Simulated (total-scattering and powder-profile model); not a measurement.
# MnBi₂Se₄: one structure, two pair distribution functions

MnBi₂Se₄ (space group C2/m, No. 12), with a = 13.325 Å, b = 4.079 Å, c = 15.466 Å and β = 115.4° (computed by DFT). Both functions were computed from this structure, cut at Q = 18 Å⁻¹.

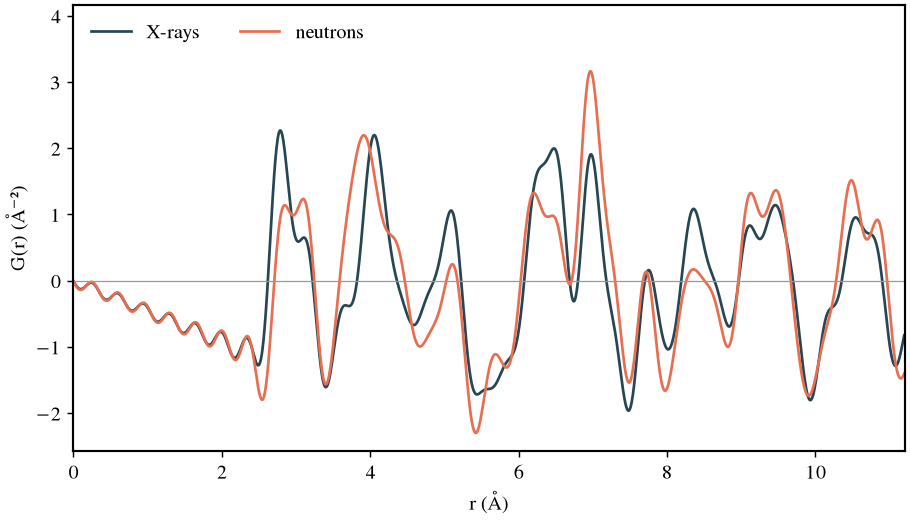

Every pair of atoms contributes at the same distance to both curves, but not with the same weight, since it counts by the product of what both atoms scatter. Mn–Bi pairs, nearest at 3.95 Å, have a weight of 0.95 with X-rays and −0.76 with neutrons (1 would be a pair of average scatterers). With a negative weight such pairs lower the curve where they lie. X-rays weigh atoms by their electrons (Bi 83, Se 34 and Mn 25), neutrons by nuclear scattering lengths (Bi 8.5 fm, Se 8.0 fm and Mn −3.7 fm). The run says nothing on whether this crystal structure is the stable one.
